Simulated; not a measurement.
System: Mn2GaCo4Ge.

Space group R-3m; spin-polarised. Net moment 9.1 μB in the 8-atom cell of the calculation; other magnetic orders weren't tried. The cell comes from a database of computed structures, not from a measurement.

```
Mn Ga Co Ge
1.0
     4.05052    0.00000    0.00000
    -2.02526    3.50785    0.00000
     0.00000    0.00000   19.84686
Mn Ga Co Ge
6 3 12 3
Direct
  0.66667 0.33333 0.58438
  0.33333 0.66667 0.91771
  0.00000 0.00000 0.25104
  0.00000 0.00000 0.74896
  0.66667 0.33333 0.08229
  0.33333 0.66667 0.41562
  0.66667 0.33333 0.33333
  0.33333 0.66667 0.66667
  0.00000 0.00000 0.00000
  0.66667 0.33333 0.70923
  0.00000 0.00000 0.37590
  0.33333 0.66667 0.04257
  0.00000 0.00000 0.87416
  0.66667 0.33333 0.20750
  0.33333 0.66667 0.54083
  0.66667 0.33333 0.95743
  0.00000 0.00000 0.62410
  0.33333 0.66667 0.29077
  0.66667 0.33333 0.45917
  0.33333 0.66667 0.79250
  0.00000 0.00000 0.12584
  0.66667 0.33333 0.83333
  0.00000 0.00000 0.50000
  0.33333 0.66667 0.16667
```

Theory: DFT PBE, scalar-relativistic, plane waves, PAW.

Q: Predict the deformation density (crystal less neutral atoms): where will charge gather?

A: Co–Ge (2.46 Å): Δρ is +0.015 e/Å³ at the midpoint.
- Co–Mn (2.47 Å): Δρ is +0.03 e/Å³ at the midpoint.
- Co–Ga (2.49 Å): Δρ is +0.008 e/Å³ at the midpoint.
- Co–Co (2.85 Å): Δρ is about zero at the midpoint.
- Over the whole cell, outside the masked cores, the largest gain lies at the edge of the masked core of Co, and the largest loss lies at the edge of the masked core of Ge.
- The rearranged charge, half the integral of |Δρ|, is about 0.12 e an atom.
- Bader charges: Mn +0.47, Ga +0.21, Co −0.28 and Ge −0.04 e. Among metals such charges hang on how the charge between the atoms is shared out.

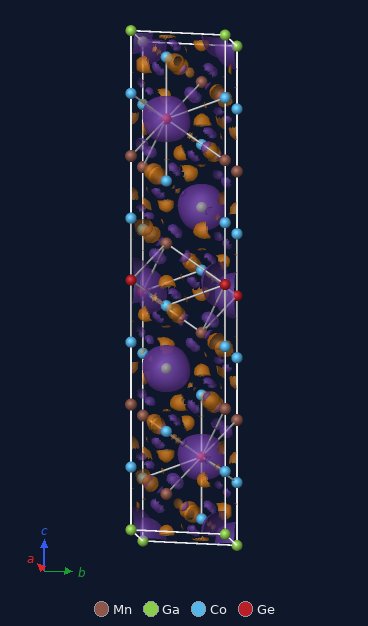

Computed deformation density: orange surfaces at +0.03 and purple ones at −0.03 e/Å³, in the conventional cell seen at an oblique angle (the regions close to the nuclei are left out).

Cores are masked to 0.9 Å (Mn), 0.8 Å (Ga), 0.8 Å (Co) and 0.8 Å (Ge).

In a PAW calculation such maps are meaningful between the atoms, not at the nuclei.

Time and hardware: the run behind this (8 atoms in its input) took 16 min (wall time) on 2 threads of Arm Neoverse N1, with a peak memory of 3.3 GiB. Command: `dft run input.yaml --threads 2 --pin off --max-ram 4096MiB --backend cpu --events-out ev --progress --plain --runs-dir out`. The host was shared, and the program was a development build.
